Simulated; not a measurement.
# Magnetic order in a calculation of Rb₂MnF₅

Rb₂MnF₅ (space group P4/mmm, No. 123). Collinear spins, LDA. Red arrows stand for moments up, blue ones for moments down; the arrows' direction in space is only a way to draw them. Other atoms are drawn small. Thin lines mark a cell that repeats in the calculation.

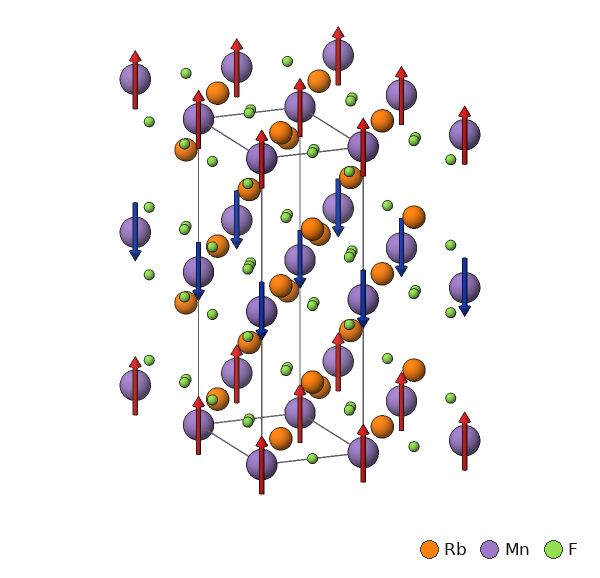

The Mn atoms carry 3.15 μB each, as the program attributes them to the atoms. Weaker moments, up to 0.12 μB on F, have no arrow. Counted once each, as many moments point up as down, so the order is antiferromagnetic; the picture shows some atoms more than once. Seen from any one Mn atom, both Mn at 4.16 Å are parallel; of the 4 Mn at 5.99 Å, 2 are parallel and 2 antiparallel. Without a Hubbard U, LDA tends to make the moments of such a compound too small and may leave it a metal where the real one insulates. One run doesn't tell whether another order has a lower energy.

The run (SCF, LDA, spin-polarised, Rb2MnF5, 16 atoms, k-mesh 6×3×8, cutoff 420 eV) took 52 s on 4 threads of Intel Xeon Platinum 8488C (Sapphire Rapids), shared host.
